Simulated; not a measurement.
# Charge state +1 of F_Br in CsBr (Pm-3m), part 3 of 3

How does the lattice of CsBr (Pm-3m) respond to F_Br at charge +1, and which states lie at the filling edge? The model is a cell of 54 host atoms with 1 Br taken out and 1 F put in.

Plane-wave PAW DFT, PBEsol; relaxation and single points of a defect supercell at fixed charge in a uniform background.

So far: The starting structure; Relaxing the atoms, PBEsol; Geometry.

### Step 4. Levels and charges at this geometry

Level of this step: plane-wave PAW DFT, PBEsol; single point of a charged defect supercell on the structure relaxed with PBEsol; PAW set soft_1.

The relaxed structure is kept and the sampling changed to a 2×2×2 shifted mesh. This run also reports how far each state near the gap is spread, and the spin density at the nuclei.

The sampling is now a 2×2×2 shifted mesh.

qp1_M1.point/input.yaml reads:

```yaml
crystal:
  checkpoint: "../qp1_M1.relax_smeared.run"
  host: checkpoint
total_charge: 1
basis:
  ecutwfc: 420
  xc_grid: 2
hamiltonian:
  xc: pbesol
  pseudopotentials: { kind: paw, paw: { folder: soft_1 }, xc_functional: pbe }
kpoints:
  mp_grid: { grid: [2, 2, 2], shift: [0.5, 0.5, 0.5] }
magnetization:
  spin_polarized: true
  initial_magnetization: 1
  spin_locking: { lock_magnetization: hard }
scf:
  occupations: { method: fermi_dirac, width: 0.01 }
  max_iter: 100
output:
  forces: true
  eigenvalues: true
  charged_corrections:
    epsilon: 2.98
    static_epsilon: 12.13
    defect_position: [0.5, 0.5, 0.5]
  eigenstates: { localisation: true }
  populations: true
  efg: {}
checkpoint:
  read: "../qp1_M1.relax_smeared.run"
  write: "../qp1_M1.point.run"
  compress: false
  write_wavefunctions: false
  write_every: 100000
```

The run is started by

```sh
$ dft run input.yaml --threads 4 --pin off --max-ram 15073MiB --backend cpu --events-out ev --progress --plain --runs-dir out
```

Numbers of over 12 decimals in the logs are rounded to 6 here.

The program printed:

```text
[...]
crystal.checkpoint: the structure is that of <dir>, a `relax` run, at its step 18: its result, under pbesol at a charge of 1 e; 54 atoms read, 0 with a starting moment; crystal.structure_sha256 for this input is
Cs: output.efg is read without spin–orbit coupling, which moves field gradients at and beside such atoms by some per cent and up to a factor of two; PAW files take it under magnetization.noncollinear and magnetization.spin_orbit
[...]
Crystal: 54 atoms, lattice volume = 2061.928 Å³
Basis set: ecut = 420 eV, 40339 PW (Γ), exchange–correlation on 180×180×180 points (8 copies of the dense FFT grid, shifted against one another)
Bands: 270, of which v1, the nominal top of the filled ones, is band 216 counted from 1 (215 counted from 0)
Symmetry: 1 space group operations
[...]
k-points: 4 of 8 (time reversal used)
[...]
SCF iter   1: F=—  HF=-222866.817149 eV  |F-HF|=—  |Δ(HF+E_count)|=         —  Δρ=4.54e-4 (↑4.24e-6 ↓4.54e-4)  dr2=4.66e-3  dr2_m=9.87e-4  M=1.000 μB ∫|m|=1.022 μB  β_m=0.30  ethr=1.22e-6  ⟨swp⟩=6.5  Hψ=19117  notcnv=0
[...]
spin=Collinear: Kerker preconditioning applied to the charge; magnetization (m = ρ↑ − ρ↓) channel mixes plain (no charge-response kernel on spin).
SCF iter   2: F=—  HF=-222866.816978 eV  |F-HF|=—  |Δ(HF+E_count)|=   1.71e-4  Δρ=3.21e-4 (↑1.27e-5 ↓3.21e-4)  dr2=2.36e-3  dr2_m=4.96e-4  M=1.000 μB ∫|m|=1.022 μB  β_m=0.65  ethr=1.08e-6  ⟨swp⟩=1.0  Hψ=2160  notcnv=0
[...]
SCF iter  12: F=-222866.816288 eV  HF=-222866.816288 eV  |F-HF|=1.05e-9  |Δ(HF+E_count)|=   3.14e-9  Δρ=7.34e-8 (↑6.23e-8 ↓7.34e-8)  dr2=2.04e-9  dr2_m=1.19e-11  M=1.000 μB ∫|m|=1.022 μB  ethr=4.81e-12  ⟨swp⟩=3.2  Hψ=4300  notcnv=0
SCF 1 converged in 12 iterations: F = -222866.816288 eV  dr2 = 2.04e-9
[...]
SCF converged after 12 iterations
Stability checked in part: among states of this total moment the steps that led to this state did not find it unstable. No probe was made; neither looks for a lower state of another moment (fixed_total_moment; see scf.lower_state_search)
Magnetization: 1.0000 μB (216.0000 up, 215.0000 down)
Absolute magnetization: 1.0164 μB (∫|ρ↑−ρ↓|, with the PAW one-centre terms)
[...]
Per-site moments (μB) at R_I (Å): [(0.000971864, 1.512988), (0.022811, 1.478752), (0.000958517, 1.513518), [... 51 left out ...]
Free energy (F): -222866.816288 eV
[...]
Internal energy: -222866.799124 eV  (E = F + TS)
E sigma→0 (E₀):  -222866.807706 eV
Entropy (-TS):   -0.017164 eV (-0.318 meV/atom)
Fermi energy:    3.100711 (↑ 5.571206, ↓ 3.099318) eV
[...]
--- Forces (eV/Å), atoms counted from 1 ---
  atom   1  Cs    -0.00148070     0.00071025     0.00130483
  atom   2  Br    -0.00025533    -0.00149064    -0.00162339
  [... 7 atoms left out ...]
  atom  10  Br     0.00817802     0.00284521     0.00399559
  [... 16 atoms left out ...]
  atom  27  Cs     0.00000421    -0.00226642    -0.00349483
  atom  28  F     -0.00666696    -0.00086758    -0.00357178
  atom  29  Cs     0.00029346    -0.00299745     0.00349913
  [... 3 atoms left out ...]
  atom  33  Cs    -0.00052586     0.00308252    -0.00311012
  [... 1 atom left out ...]
  atom  35  Cs    -0.00106173     0.00199611     0.00138964
  [... 9 atoms left out ...]
  atom  45  Cs     0.00205299    -0.00256817    -0.00224052
  [... 1 atom left out ...]
  atom  47  Cs     0.00381064    -0.00467327     0.00528683
  [... 3 atoms left out ...]
  atom  51  Cs     0.00327839     0.00330667    -0.00451452
  [... 1 atom left out ...]
  atom  53  Cs     0.00197940    -0.00073428     0.00157005
  [... 1 atom left out ...]
  max |Σ_I F_I| component: 8.21e-6 eV/Å
--- PAW observables at the nuclei: V_zz in 10²¹ V/m², potentials from the cell's mean, atoms counted from 1 ---
  [... 18 lines on atoms farther from the defect left out ...]
  atom  10  Br V_zz =    +3.531298   η = 0.0011   by run symmetry: allowed
            electrostatic potential = -4907.870999 V   contact ρ = 300928.226059 e/Å³   contact ρ_s (e/Å³): all electrons -0.007020, valence -0.014230
  [... 32 lines on atoms farther from the defect left out ...]
  atom  27  Cs V_zz =    +3.796218   η = 0.0599   by run symmetry: allowed
[...]
atom  28  F  V_zz =    +1.213167   η = 0.0290   by run symmetry: allowed
[...]
atom  29  Cs V_zz =    +3.801858   η = 0.0419   by run symmetry: allowed
[...]
atom  33  Cs V_zz =    +3.809078   η = 0.0397   by run symmetry: allowed
[...]
atom  35  Cs V_zz =    +3.796597   η = 0.0277   by run symmetry: allowed
[...]
atom  45  Cs V_zz =    -4.599302   η = 0.2455   by run symmetry: allowed
[...]
atom  47  Cs V_zz =    -4.728600   η = 0.2468   by run symmetry: allowed
[...]
atom  51  Cs V_zz =    -4.688424   η = 0.2469   by run symmetry: allowed
[...]
atom  53  Cs V_zz =    -4.667978   η = 0.2481   by run symmetry: allowed
[...]
--- Charged-cell corrections in eV (Makov–Payne, q = +1.000 e, ε = 2.980 of the electrons, 12.130 with the ions) ---
[...]
E_corr1          = +0.538583  (monopole, q²α_M/2εL)
  F Makov-Payne    = n/a  (the rows are of the electrons' constant alone; dft place-levels tells what screens the charge)
[...]
--- Band table (eV; the first three rows and the last of 8) ---
[...]
[... further k-points left out ...]
--- Löwdin populations: 54 sites ---
  site symbol       q [e]    m [muB]
     0     Cs      8.2424     0.0004
     1     Br      7.6451     0.0250
  [... 7 atoms left out ...]
     9     Br      7.6328     0.0445
  [... 16 atoms left out ...]
    26     Cs      8.2290     0.0004
    27      F      7.7623     0.0408
    28     Cs      8.2290     0.0004
  [... 3 atoms left out ...]
    32     Cs      8.2290     0.0004
  [... 1 atom left out ...]
    34     Cs      8.2290     0.0003
  [... 9 atoms left out ...]
    44     Cs      8.2166     0.0001
  [... 1 atom left out ...]
    46     Cs      8.2164     0.0001
  [... 3 atoms left out ...]
    50     Cs      8.2165     0.0001
  [... 1 atom left out ...]
    52     Cs      8.2166     0.0001
  [... 1 atom left out ...]
  spilling = 0.005301 (of n_electrons = 431.000000)
```

Run time: 9.1 min. Hardware: 4 threads of Arm Neoverse V1, shared host; peak memory 10 GiB.

Under PBEsol at a 2×2×2 shifted mesh the largest force component on this structure is 0.01 eV/Å.

From eigenstates.tsv, first k-point; energies on the run's zero. The participation number counts the atoms that a state is spread over, of 54; bands count from 0.

```csv
spin,band,energy (eV),occupation,participation,largest share on,share
down,210,3.042,1.00,18.7,Br54,0.13
down,211,3.047,0.99,14.4,Br38,0.13
down,212,3.062,0.98,15.5,Br50,0.11
down,213,3.071,0.95,13.0,Br46,0.21
down,214,3.092,0.67,25.4,Br42,0.06
down,215,3.103,0.41,20.6,Br46,0.15
down,216,8.072,0.00,42.9,F28,0.06
down,217,8.315,0.00,43.4,Cs27,0.04
down,218,8.341,0.00,46.6,Cs1,0.03
down,219,8.591,0.00,29.3,F28,0.09
down,220,8.628,0.00,36.5,Cs29,0.04
up,210,3.012,1.00,20.1,Br38,0.11
up,211,3.016,1.00,16.5,Br54,0.15
up,212,3.018,1.00,15.7,Br38,0.12
up,213,3.033,1.00,18.3,Br38,0.10
up,214,3.066,1.00,27.1,Br42,0.05
up,215,3.070,1.00,28.2,Br42,0.05
up,216,8.067,0.00,42.7,F28,0.06
up,217,8.313,0.00,43.4,Cs27,0.04
up,218,8.338,0.00,46.7,Cs1,0.03
up,219,8.586,0.00,29.0,F28,0.09
up,220,8.626,0.00,36.4,Cs29,0.04
```

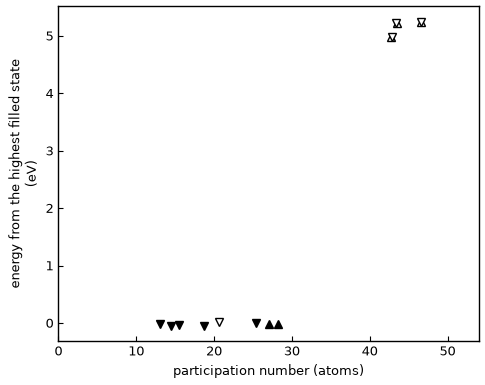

States next to the filling edge at the first k-point: energy against spread. Filled marks are occupied, open marks empty; triangles up and down are the spins.

Löwdin populations of the atoms near the centre, and their excess over far atoms of the same element, which can also hold differences between inequivalent host sites (the log counts sites from 0):

```csv
atom,distance from the centre (Å),electrons,excess
F28,1.22,7.762,-
Cs47,3.47,8.216,-0.026
Cs51,3.48,8.217,-0.025
Cs45,3.48,8.217,-0.025
Cs53,3.48,8.217,-0.025
Cs29,3.79,8.229,-0.013
Cs27,3.79,8.229,-0.013
Cs35,3.79,8.229,-0.013
```

The largest moments in the atoms' spheres: Br46 0.10, Br50 0.04, Br42 0.04, Br38 0.04, Br54 0.04, Br10 0.04 μB.

Isotropic hyperfine couplings from the contact spin densities (Fermi contact term with core polarisation, no dipolar part), the largest:

```csv
atom,isotope,distance from the centre (Å),contact spin density (e/Å³),A (MHz)
F28,19F,1.22,0.0115,7.2
Br46,79Br,4.54,-0.0376,-6.3
Br50,79Br,7.32,-0.0202,-3.4
Br42,79Br,7.32,-0.0202,-3.4
Br38,79Br,7.32,-0.0200,-3.3
Br54,79Br,7.32,-0.0195,-3.2
Br44,79Br,5.98,-0.0176,-2.9
Br40,79Br,5.98,-0.0176,-2.9
Br48,79Br,5.97,-0.0175,-2.9
Br52,79Br,5.98,-0.0174,-2.9
```

From the caveats of place-levels on the PBEsol run of this state at a 2×2×2 shifted mesh, each cut to its opening words:

- charge +1 (1 μB): how wide its charge is, is not read beside other atoms or cores, and a band state would take no correction
- charge +1 (1 μB): a band-filling correction moves a carrier to the host's band edge, which changes its energy by -0.130 eV

### Step 5. What came out

| Item | Value |
| --- | --- |
| charge | +1 |
| total moment | 1.00 μB, locked in the input |
| energy gained in the first finished relaxation of this state as set up | 0.37 eV, from the randomly displaced start |
| largest displacement from the ideal sites | 1.23 Å |
| neighbours of F28 | Cs 2.92, Cs 2.92, Cs 2.92, Cs 2.93, Br 3.32, Br 4.38, Br 4.38, Br 4.39, Br 4.39 Å |
| move of F28 off its site | 1.23 Å |
| states at the filling edge | filled in part |
| largest moment in an atom's sphere | 0.10 μB on Br46 |

In words: At charge +1 the cell relaxes by 0.37 eV from its start (a figure that depends in part on that start) in its first finished relaxation; after the last one (PBEsol) atoms stand up to 1.23 Å from the ideal sites. place-levels (PBEsol) holds charge +1 at 1 μB, and puts (+1/0) at 0.00 eV (with band filling) above the valence top, with a gap of 4.45 eV. The energy fell by 0.372 eV from the randomly displaced start; against the sites as typed, F28 ends farthest off, by 1.23 Å, once the mean shift is taken out. F28 ends 1.22 Å from where it was put, so the defect's name tells the start alone. Against a neutral run at the same places, place-levels reads the difference in charge as wide (4.76 Å where it is widest against the cell, wide from 2.20 Å); the carrier so read can be that of either run. Under PBEsol at a 2×2×2 shifted mesh, some levels at the filling edge are filled in part, under a smearing of 0.01 eV. Under PBEsol at a 2×2×2 shifted mesh, the place-levels run that reads this state adds a band-filling term of -0.13 eV, which it does where it finds carriers beyond a band edge of the host. Under PBEsol the spin or a carrier reads as spread out; as far as it is, those hyperfine couplings shrink as the cell grows and aren't those of a centre alone. Fixed occupations did not converge here, and a width of 0.01 eV did. Keep in mind: PBEsol makes the gap too small and tends to spread out bound carriers; spin–orbit coupling, which can matter with heavy atoms, is left out.

[Logs are printed without paths, hosts, clocks, repeated set-up lines and the standing remarks that a program may print on its own settings, such as how far it seeks lower states.]

[Hosts, paths, dates, database ids (printed as entryN), source tags and the programs' standing remarks are cut or masked in the printed files.]

[A defect's name tells the site on which it was built; relaxed atoms can leave that site.]

[For some hosts the program warned that the k-mesh of the response run may be too coarse for force constants and the static dielectric constant; such warnings are not shown here.]
